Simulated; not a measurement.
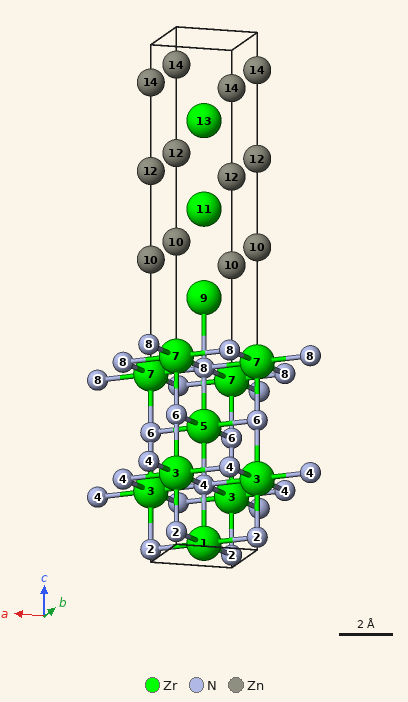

**Figure 1.** The input geometry (ball-and-stick view of the cell of the calculation, seen at an oblique angle; bonded neighbours outside the cell are drawn too; atoms are numbered from 1 in the order of the input). An atom can appear more than once, as a periodic image.

**Zr$_{7}$Zn$_{3}$N$_{4}$: geometry relaxation (part 1 of 3)**

The run: geometry relaxation of Zr$_{7}$Zn$_{3}$N$_{4}$ (interface cell, 14 atoms in the cell). Method and program: DFT PBE, scalar-relativistic, plane waves, PAW, no spin polarisation.

The structure derives from an entry of the Crystallography Open Database. It belongs to a series of runs on one base structure; here: film shifted by (0, 0) in the plane. Figures and captions count atoms from 1; the log counts them from 0 in places.

Input file:
```yaml
crystal:
  lattice:
    - [3.2489094169, 0.0, 0.0]
    - [0.0, 3.2489094169, 0.0]
    - [0.0, 0.0, 20.3321094335]
  atoms:
    - { symbol: Zr, position: [-0.5, -0.5, 0.0245916441] }
    - { symbol: "N", position: [0.0, 0.0, 0.0245916441] }
    - { symbol: Zr, position: [-1.0, -1.0, 0.1375816852] }
    - { symbol: "N", position: [-0.5, -0.5, 0.1375816852] }
    - { symbol: Zr, position: [-1.5, -1.5, 0.2505717263] }
    - { symbol: "N", position: [-1.0, -1.0, 0.2505717263] }
    - { symbol: Zr, position: [-2.0, -2.0, 0.3635617674] }
    - { symbol: "N", position: [-1.5, -1.5, 0.3635617674] }
    - { symbol: Zr, position: [-1.5, -1.5, 0.4993076431] }
    - { symbol: Zn, position: [-2.0, -2.0, 0.5848878611] }
    - { symbol: Zr, position: [-1.5, -1.5, 0.6704680792] }
    - { symbol: Zn, position: [-2.0, -2.0, 0.7560482972] }
    - { symbol: Zr, position: [-1.5, -1.5, 0.8416285153] }
    - { symbol: Zn, position: [-2.0, -2.0, 0.9272087333] }
basis:
  ecutwfc: 420
kpoints:
  mp_grid: { grid: [11, 11, 2] }
hamiltonian:
  xc: pbe
scf:
  occupations: { method: gaussian, width: 0.1 }
output:
  forces: true
  stress: true
  eigenvalues: true
  populations: true
  write_density: true
  write_potential: true
  elf: true
  volumetric_format: npy
relax:
  adjacent_minimum: "off"
  f_tol: 0.02
  max_steps: 70
  cell: { fix: [a, b, gamma, alpha, beta], stress_tol: 0.15 }
```

Hardware: 4 threads of Intel Xeon @ 2.50GHz (Skylake/Cascade Lake), 32 GiB of memory available, shared host.

Run as:
```bash
dft run input.yaml --threads 4 --pin off --max-ram 10240MiB --backend cpu --events-out ev --progress --plain --runs-dir out
```

Log:
```
Engine: dft, x86_64-unknown-linux-gnu
Pseudopotentials: kind: paw
Pseudopotential: Zr, paw, valence charge 12, recommended cutoff 420 eV (normal), Zr.paw
Pseudopotential: N, paw, valence charge 5, recommended cutoff 420 eV (normal), N.paw
Pseudopotential: Zn, paw, valence charge 12, recommended cutoff 420 eV (normal), Zn.paw
Functional definition: PBE
  parameter kappa = 0.804
  parameter beta = 0.06672455060314922
  exchange = pbe_x(kappa = kappa, mu = beta*pi^2/3)
  correlation = pbe_c(beta = beta)
Crystal: 14 atoms, lattice volume = 214.614 Å³
Basis set: ecut = 420 eV, 4251 PW (Γ), exchange–correlation on 48×48×288 points (8 copies of the dense FFT grid, shifted against one another)
Bands: 84, of which v1, the nominal top of the filled ones, is band 70 counted from 1 (69 counted from 0)
Symmetry: 8 space group operations
Space group: P4mm (ITA 99), of the structure as read, at distance tolerance 6.0e-5 Å
k-points: 42 of 242
Non-local potential: Zr, projectors of the file, l = 0: 3, l = 1: 2, l = 2: 2, l = 3: 2
Non-local potential: N, projectors of the file, l = 0: 2, l = 1: 2, l = 2: 1
Non-local potential: Zn, projectors of the file, l = 0: 2, l = 1: 2, l = 2: 3, l = 3: 1
PAW form: soft (Blöchl's): semilocal exchange-correlation on the pseudo side does not see the compensation charge
PAW one-centre angular grid: Zr, 590 points (default); XC on 64 Gauss nodes
PAW one-centre angular grid: N, 110 points (default); XC on 64 Gauss nodes
PAW one-centre angular grid: Zn, 590 points (default); XC on 64 Gauss nodes
Initial density: superposition of atomic densities (neutral atoms: chi_scale 0, normalization atom), corrected by the library's trained network
Initial wavefunctions: pseudopotential atomic-orbital guess
Functional: x = pbe(κ = 0.804, μ = 0.2195149727645171), c = pbe(β = 0.06672455060314922)
SCF iter   1: F=—  HF=-40794.248590 eV  |F-HF|=—  |Δ(HF+E_count)|=         —  Δρ=5.51e-3  dr2=9.18e-1  ethr=1.77e-3  ⟨swp⟩=6.8  Hψ=14699  notcnv=0
preconditioner: auto → Kerker (q_TF=auto, 2.541 Å⁻¹)  [metal: Δε(μ)=0.008 eV  Ē_g=14.717 eV  σ=0.100 eV  W_gap=0.05  n_scr=60 (ndim 8)  ℏωp=28.5 eV  f_vac=0.000  D(μ)=7.04/eV (n_scr^D=50)]
SCF iter   2: F=—  HF=-40794.213790 eV  |F-HF|=—  |Δ(HF+E_count)|=   3.48e-2  Δρ=2.34e-3  dr2=1.56e-1  ethr=6.56e-4  ⟨swp⟩=1.0  Hψ=4074  notcnv=0  defer=2
SCF iter   3: F=—  HF=-40794.207665 eV  |F-HF|=—  |Δ(HF+E_count)|=   6.13e-3  Δρ=1.04e-3  dr2=2.07e-2  ethr=1.11e-4  ⟨swp⟩=1.0  Hψ=3281  notcnv=0  defer=2
SCF iter   4: F=—  HF=-40794.206295 eV  |F-HF|=—  |Δ(HF+E_count)|=   1.37e-3  Δρ=5.65e-4  dr2=2.34e-3  ethr=1.48e-5  ⟨swp⟩=1.7  Hψ=3454  notcnv=0  defer=2
SCF iter   5: F=—  HF=-40794.206063 eV  |F-HF|=—  |Δ(HF+E_count)|=   2.33e-4  Δρ=2.56e-4  dr2=3.91e-4  ethr=1.67e-6  ⟨swp⟩=2.0  Hψ=4796  notcnv=0  defer=2
SCF iter   6: F=—  HF=-40794.206018 eV  |F-HF|=—  |Δ(HF+E_count)|=   4.45e-5  Δρ=1.51e-4  dr2=3.56e-5  ethr=2.79e-7  ⟨swp⟩=2.0  Hψ=4728  notcnv=0  defer=2
SCF iter   7: F=—  HF=-40794.206268 eV  |F-HF|=—  |Δ(HF+E_count)|=   2.50e-4  Δρ=4.64e-5  dr2=5.58e-6  ethr=2.54e-8  ⟨swp⟩=2.0  Hψ=4896  notcnv=0  defer=4
SCF iter   8: F=—  HF=-40794.206267 eV  |F-HF|=—  |Δ(HF+E_count)|=   4.77e-7  Δρ=1.44e-5  dr2=7.74e-7  ethr=3.99e-9  ⟨swp⟩=2.0  Hψ=4560  notcnv=0  defer=4
SCF iter   9: F=—  HF=-40794.206267 eV  |F-HF|=—  |Δ(HF+E_count)|=   1.46e-8  Δρ=6.35e-6  dr2=1.24e-7  ethr=5.53e-10  ⟨swp⟩=2.0  Hψ=4854  notcnv=0  defer=4
SCF iter  10: F=-40794.206267 eV  HF=-40794.206267 eV  |F-HF|=5.27e-8  |Δ(HF+E_count)|=   2.48e-9  Δρ=4.52e-6  dr2=4.76e-8  ethr=7.14e-11  ⟨swp⟩=14.4  Hψ=23218  notcnv=0
SCF 1 converged in 10 iterations: F = -40794.206267 eV  dr2 = 4.76e-8
  greatest PAW one-centre occupation: 0.996 electrons in one spin orbital (limit 2), on the Zr atom at site 10 (counted from 0), in its partial waves of l = 0
relax step   1: F+E_penalty+E_count = -40794.20626725 eV  Δ(F+E_penalty+E_count) = +0.000e0 eV  max|allowed force component| = 1.716e0 eV/Å  Δτ_max = 0.0000 Å  P = -1.941 GPa  Ω = 214.614 Å³  fix = [a, b, alpha, beta, gamma]  reactions: a -2.268, b -2.268 GPa  (10 SCF iters, dr2 threshold 1.00e-7 eV, accepted)
Crystal: 14 atoms, lattice volume = 212.463 Å³
Basis set: ecut = 420 eV, 4219 PW (Γ), exchange–correlation on 48×48×288 points (8 copies of the dense FFT grid, shifted against one another)
Initial density: handed on by an earlier stage of this run
Initial wavefunctions: those handed on with the density
iter 1 solved again at ethr=2.46e-3 eV; its pass at ethr=3.10e-3 eV (dr2=3.45e0 eV) is discarded
SCF iter   1: F=—  HF=-40794.926469 eV  |F-HF|=—  |Δ(HF+E_count)|=         —  Δρ=1.12e-2  dr2=3.55e0  ethr=2.46e-3  ⟨swp⟩=1.0  Hψ=17463  notcnv=0
preconditioner: auto → Kerker (q_TF=auto, 2.545 Å⁻¹)  [metal: Δε(μ)=0.005 eV  Ē_g=14.734 eV  σ=0.100 eV  W_gap=0.03  n_scr=60 (ndim 8)  ℏωp=28.6 eV  f_vac=0.000  D(μ)=7.14/eV (n_scr^D=50)]
SCF iter   2: F=—  HF=-40794.771340 eV  |F-HF|=—  |Δ(HF+E_count)|=   1.55e-1  Δρ=5.99e-3  dr2=9.28e-1  ethr=2.46e-3  ⟨swp⟩=1.0  Hψ=3530  notcnv=0
SCF iter   3: F=—  HF=-40794.694097 eV  |F-HF|=—  |Δ(HF+E_count)|=   7.72e-2  Δρ=2.35e-3  dr2=5.99e-2  ethr=6.63e-4  ⟨swp⟩=1.9  Hψ=4265  notcnv=0  defer=107
SCF iter   4: F=—  HF=-40794.689467 eV  |F-HF|=—  |Δ(HF+E_count)|=   4.63e-3  Δρ=2.58e-3  dr2=8.85e-3  ethr=4.28e-5  ⟨swp⟩=2.0  Hψ=4910  notcnv=0  defer=110
SCF iter   5: F=—  HF=-40794.684109 eV  |F-HF|=—  |Δ(HF+E_count)|=   5.36e-3  Δρ=5.59e-4  dr2=1.26e-3  ethr=6.32e-6  ⟨swp⟩=2.0  Hψ=5413  notcnv=0  defer=161
SCF iter   6: F=—  HF=-40794.684228 eV  |F-HF|=—  |Δ(HF+E_count)|=   1.19e-4  Δρ=1.65e-4  dr2=1.54e-4  ethr=8.97e-7  ⟨swp⟩=2.0  Hψ=4531  notcnv=0  defer=161
SCF iter   7: F=—  HF=-40794.684215 eV  |F-HF|=—  |Δ(HF+E_count)|=   1.32e-5  Δρ=4.43e-5  dr2=8.28e-6  ethr=1.10e-7  ⟨swp⟩=2.0  Hψ=3972  notcnv=0  defer=161
SCF iter   8: F=-40794.684213 eV  HF=-40794.684215 eV  |F-HF|=2.22e-6  |Δ(HF+E_count)|=   5.81e-7  Δρ=3.01e-5  dr2=1.17e-6  ethr=1.00e-9  ⟨swp⟩=16.5  Hψ=32629  notcnv=0
SCF 2 converged in 8 iterations: F = -40794.684213 eV  dr2 = 1.17e-6
  greatest PAW one-centre occupation: 0.996 electrons in one spin orbital (limit 2), on the Zr atom at site 12 (counted from 0), in its partial waves of l = 0
relax step   2: F+E_penalty+E_count = -40794.68421251 eV  Δ(F+E_penalty+E_count) = -4.779e-1 eV  max|allowed force component| = 1.044e0 eV/Å  Δτ_max = 0.1949 Å  P = -1.335 GPa  Ω = 212.463 Å³  energy of the carried Pulay correction = +2.622e-3 eV  fix = [a, b, alpha, beta, gamma]  reactions: a -1.436, b -1.436 GPa  (8 SCF iters, dr2 threshold 1.40e-6 eV, accepted)
Crystal: 14 atoms, lattice volume = 209.548 Å³
Basis set: ecut = 420 eV, 4123 PW (Γ), exchange–correlation on 48×48×288 points (8 copies of the dense FFT grid, shifted against one another)
SCF iter   1: F=—  HF=-40795.255702 eV  |F-HF|=—  |Δ(HF+E_count)|=         —  Δρ=1.61e-2  dr2=7.81e0  ethr=3.10e-3  ⟨swp⟩=11.8  Hψ=15531  notcnv=0
preconditioner: auto → Kerker (q_TF=auto, 2.551 Å⁻¹)  [metal: Δε(μ)=0.015 eV  Ē_g=14.776 eV  σ=0.100 eV  W_gap=0.08  n_scr=60 (ndim 8)  ℏωp=28.8 eV  f_vac=0.000  D(μ)=4.97/eV (n_scr^D=32)]
SCF iter   2: F=—  HF=-40794.999282 eV  |F-HF|=—  |Δ(HF+E_count)|=   2.56e-1  Δρ=7.82e-3  dr2=2.02e0  ethr=3.10e-3  ⟨swp⟩=1.0  Hψ=4076  notcnv=0  defer=3
SCF iter   3: F=—  HF=-40794.897702 eV  |F-HF|=—  |Δ(HF+E_count)|=   1.02e-1  Δρ=2.75e-3  dr2=1.03e-1  ethr=1.44e-3  ⟨swp⟩=2.1  Hψ=3616  notcnv=0  defer=84
SCF iter   4: F=—  HF=-40794.893083 eV  |F-HF|=—  |Δ(HF+E_count)|=   4.62e-3  Δρ=3.03e-3  dr2=1.69e-2  ethr=7.34e-5  ⟨swp⟩=2.0  Hψ=5452  notcnv=0  defer=240
SCF iter   5: F=—  HF=-40794.885651 eV  |F-HF|=—  |Δ(HF+E_count)|=   7.43e-3  Δρ=6.83e-4  dr2=2.79e-3  ethr=1.20e-5  ⟨swp⟩=2.3  Hψ=4581  notcnv=0  defer=243
SCF iter   6: F=—  HF=-40794.885416 eV  |F-HF|=—  |Δ(HF+E_count)|=   2.34e-4  Δρ=1.93e-4  dr2=2.19e-4  ethr=1.99e-6  ⟨swp⟩=1.7  Hψ=4092  notcnv=0  defer=241
SCF iter   7: F=—  HF=-40794.885767 eV  |F-HF|=—  |Δ(HF+E_count)|=   3.50e-4  Δρ=6.82e-5  dr2=1.32e-5  ethr=1.56e-7  ⟨swp⟩=2.0  Hψ=4566  notcnv=0  defer=241
SCF iter   8: F=—  HF=-40794.885767 eV  |F-HF|=—  |Δ(HF+E_count)|=   9.24e-8  Δρ=6.10e-5  dr2=7.87e-6  ethr=9.40e-9  ⟨swp⟩=2.9  Hψ=4971  notcnv=0  defer=241
SCF iter   9: F=-40794.885763 eV  HF=-40794.885764 eV  |F-HF|=7.67e-7  |Δ(HF+E_count)|=   2.78e-6  Δρ=1.08e-5  dr2=8.98e-7  ethr=1.00e-9  ⟨swp⟩=16.2  Hψ=31049  notcnv=0
SCF 3 converged in 9 iterations: F = -40794.885763 eV  dr2 = 8.98e-7
  greatest PAW one-centre occupation: 0.996 electrons in one spin orbital (limit 2), on the Zr atom at site 8 (counted from 0), in its partial waves of l = 0
relax step   3: F+E_penalty+E_count = -40794.88576310 eV  Δ(F+E_penalty+E_count) = -2.016e-1 eV  max|allowed force component| = 1.426e0 eV/Å  Δτ_max = 0.1949 Å  P = +1.367 GPa  Ω = 209.548 Å³  energy of the carried Pulay correction = +6.219e-3 eV  fix = [a, b, alpha, beta, gamma]  reactions: a +0.494, b +0.494 GPa  (9 SCF iters, dr2 threshold 1.40e-6 eV, accepted)
Crystal: 14 atoms, lattice volume = 212.073 Å³
Basis set: ecut = 420 eV, 4203 PW (Γ), exchange–correlation on 48×48×288 points (8 copies of the dense FFT grid, shifted against one another)
SCF iter   1: F=—  HF=-40795.153480 eV  |F-HF|=—  |Δ(HF+E_count)|=         —  Δρ=1.15e-2  dr2=6.93e0  ethr=3.10e-3  ⟨swp⟩=10.4  Hψ=13852  notcnv=0
preconditioner: auto → Kerker (q_TF=auto, 2.546 Å⁻¹)  [metal: Δε(μ)=0.028 eV  Ē_g=14.752 eV  σ=0.100 eV  W_gap=0.15  n_scr=60 (ndim 8)  ℏωp=28.6 eV  f_vac=0.000  D(μ)=4.67/eV (n_scr^D=24)]
SCF iter   2: F=—  HF=-40795.014242 eV  |F-HF|=—  |Δ(HF+E_count)|=   1.39e-1  Δρ=5.30e-3  dr2=1.58e0  ethr=3.10e-3  ⟨swp⟩=1.0  Hψ=4074  notcnv=0  defer=2
SCF iter   3: F=—  HF=-40794.965748 eV  |F-HF|=—  |Δ(HF+E_count)|=   4.85e-2  Δρ=2.57e-3  dr2=3.69e-1  ethr=1.13e-3  ⟨swp⟩=1.3  Hψ=3310  notcnv=0  defer=34
SCF iter   4: F=—  HF=-40794.953729 eV  |F-HF|=—  |Δ(HF+E_count)|=   1.20e-2  Δρ=2.12e-3  dr2=3.22e-2  ethr=2.63e-4  ⟨swp⟩=2.0  Hψ=4077  notcnv=0  defer=68
SCF iter   5: F=—  HF=-40794.950383 eV  |F-HF|=—  |Δ(HF+E_count)|=   3.35e-3  Δρ=9.40e-4  dr2=6.02e-3  ethr=2.30e-5  ⟨swp⟩=2.0  Hψ=4806  notcnv=0  defer=217
SCF iter   6: F=—  HF=-40794.949684 eV  |F-HF|=—  |Δ(HF+E_count)|=   6.99e-4  Δρ=3.13e-4  dr2=1.51e-3  ethr=4.30e-6  ⟨swp⟩=2.0  Hψ=4701  notcnv=0  defer=217
SCF iter   7: F=—  HF=-40794.949632 eV  |F-HF|=—  |Δ(HF+E_count)|=   5.28e-5  Δρ=1.44e-4  dr2=2.69e-4  ethr=1.08e-6  ⟨swp⟩=1.0  Hψ=3288  notcnv=0  defer=217
SCF iter   8: F=—  HF=-40794.949885 eV  |F-HF|=—  |Δ(HF+E_count)|=   2.53e-4  Δρ=7.00e-5  dr2=4.38e-5  ethr=1.92e-7  ⟨swp⟩=2.0  Hψ=4404  notcnv=0  defer=217
SCF iter   9: F=—  HF=-40794.949882 eV  |F-HF|=—  |Δ(HF+E_count)|=   3.09e-6  Δρ=4.50e-5  dr2=1.08e-5  ethr=3.13e-8  ⟨swp⟩=2.0  Hψ=4347  notcnv=0  defer=216
SCF iter  10: F=—  HF=-40794.949882 eV  |F-HF|=—  |Δ(HF+E_count)|=   3.88e-7  Δρ=2.51e-5  dr2=3.10e-6  ethr=7.70e-9  ⟨swp⟩=2.0  Hψ=4826  notcnv=0  defer=216
SCF iter  11: F=-40794.949881 eV  HF=-40794.949881 eV  |F-HF|=4.40e-7  |Δ(HF+E_count)|=   6.16e-7  Δρ=9.56e-6  dr2=4.99e-7  ethr=1.00e-9  ⟨swp⟩=16.0  Hψ=27064  notcnv=0
SCF 4 converged in 11 iterations: F = -40794.949881 eV  dr2 = 4.99e-7
  Residual-converged pass: ⟨swp⟩=1.0  Hψ=3696  notcnv=0  max |occ|·‖R‖ = 7.1e-9 eV (tolerance 1.0e-8 eV)  dr2=4.99e-7  dr2_onsite=2.92e-8  max |Δocc| = 3.1e-11
relax step   4: F+E_penalty+E_count = -40794.94988062 eV  Δ(F+E_penalty+E_count) = -6.412e-2 eV  max|allowed force component| = 6.000e-1 eV/Å  Δτ_max = 0.0973 Å  P = -0.953 GPa  Ω = 212.073 Å³  energy of the carried Pulay correction = +3.101e-3 eV  fix = [a, b, alpha, beta, gamma]  reactions: a -1.057, b -1.057 GPa  (11 SCF iters, dr2 threshold 1.40e-6 eV, accepted)
Crystal: 14 atoms, lattice volume = 211.347 Å³
Basis set: ecut = 420 eV, 4187 PW (Γ), exchange–correlation on 48×48×288 points (8 copies of the dense FFT grid, shifted against one another)
SCF iter   1: F=—  HF=-40795.151638 eV  |F-HF|=—  |Δ(HF+E_count)|=         —  Δρ=8.98e-3  dr2=6.99e0  ethr=3.10e-3  ⟨swp⟩=11.2  Hψ=11873  notcnv=0
preconditioner: auto → Kerker (q_TF=auto, 2.547 Å⁻¹)  [metal: Δε(μ)=0.003 eV  Ē_g=14.732 eV  σ=0.100 eV  W_gap=0.02  n_scr=60 (ndim 8)  ℏωp=28.7 eV  f_vac=0.000  D(μ)=6.21/eV (n_scr^D=50)]
SCF iter   2: F=—  HF=-40795.038180 eV  |F-HF|=—  |Δ(HF+E_count)|=   1.13e-1  Δρ=4.01e-3  dr2=1.74e0  ethr=3.10e-3  ⟨swp⟩=1.0  Hψ=4074  notcnv=0
SCF iter   3: F=—  HF=-40794.998668 eV  |F-HF|=—  |Δ(HF+E_count)|=   3.95e-2  Δρ=1.92e-3  dr2=5.42e-2  ethr=1.24e-3  ⟨swp⟩=1.1  Hψ=3295  notcnv=0  defer=7
SCF iter   4: F=—  HF=-40794.994964 eV  |F-HF|=—  |Δ(HF+E_count)|=   3.70e-3  Δρ=1.45e-3  dr2=1.19e-2  ethr=3.87e-5  ⟨swp⟩=2.0  Hψ=4712  notcnv=0  defer=39
SCF iter   5: F=—  HF=-40794.993363 eV  |F-HF|=—  |Δ(HF+E_count)|=   1.60e-3  Δρ=5.35e-4  dr2=2.57e-3  ethr=8.50e-6  ⟨swp⟩=2.0  Hψ=4518  notcnv=0  defer=107
SCF iter   6: F=—  HF=-40794.993172 eV  |F-HF|=—  |Δ(HF+E_count)|=   1.91e-4  Δρ=1.59e-4  dr2=1.89e-4  ethr=1.84e-6  ⟨swp⟩=2.0  Hψ=3749  notcnv=0  defer=107
SCF iter   7: F=—  HF=-40794.993458 eV  |F-HF|=—  |Δ(HF+E_count)|=   2.86e-4  Δρ=4.33e-5  dr2=1.80e-5  ethr=1.35e-7  ⟨swp⟩=1.9  Hψ=3527  notcnv=0  defer=107
SCF iter   8: F=—  HF=-40794.993458 eV  |F-HF|=—  |Δ(HF+E_count)|=   4.79e-7  Δρ=3.15e-5  dr2=5.45e-6  ethr=1.29e-8  ⟨swp⟩=2.0  Hψ=4417  notcnv=0  defer=107
SCF iter   9: F=-40794.993456 eV  HF=-40794.993457 eV  |F-HF|=1.18e-6  |Δ(HF+E_count)|=   7.96e-7  Δρ=1.44e-5  dr2=1.00e-6  ethr=1.00e-9  ⟨swp⟩=14.8  Hψ=29095  notcnv=0
SCF 5 converged in 9 iterations: F = -40794.993456 eV  dr2 = 1.00e-6
relax step   5: F+E_penalty+E_count = -40794.99345560 eV  Δ(F+E_penalty+E_count) = -4.357e-2 eV  max|allowed force component| = 2.699e-1 eV/Å  Δτ_max = 0.0674 Å  P = -0.357 GPa  Ω = 211.347 Å³  energy of the carried Pulay correction = +3.994e-3 eV  fix = [a, b, alpha, beta, gamma]  reactions: a -0.613, b -0.613 GPa  (9 SCF iters, dr2 threshold 1.40e-6 eV, accepted)
Crystal: 14 atoms, lattice volume = 211.482 Å³
iter 1 solved again at ethr=1.77e-4 eV; its pass at ethr=3.10e-3 eV (dr2=2.48e-1 eV) is discarded
```

Cost: the PBE cell relaxation behind this (14 atoms in its input) needed 3.5 min of wall time on 4 threads of Intel Xeon Platinum 8259CL (Skylake/Cascade Lake). The machine was shared, and the program was a development build.
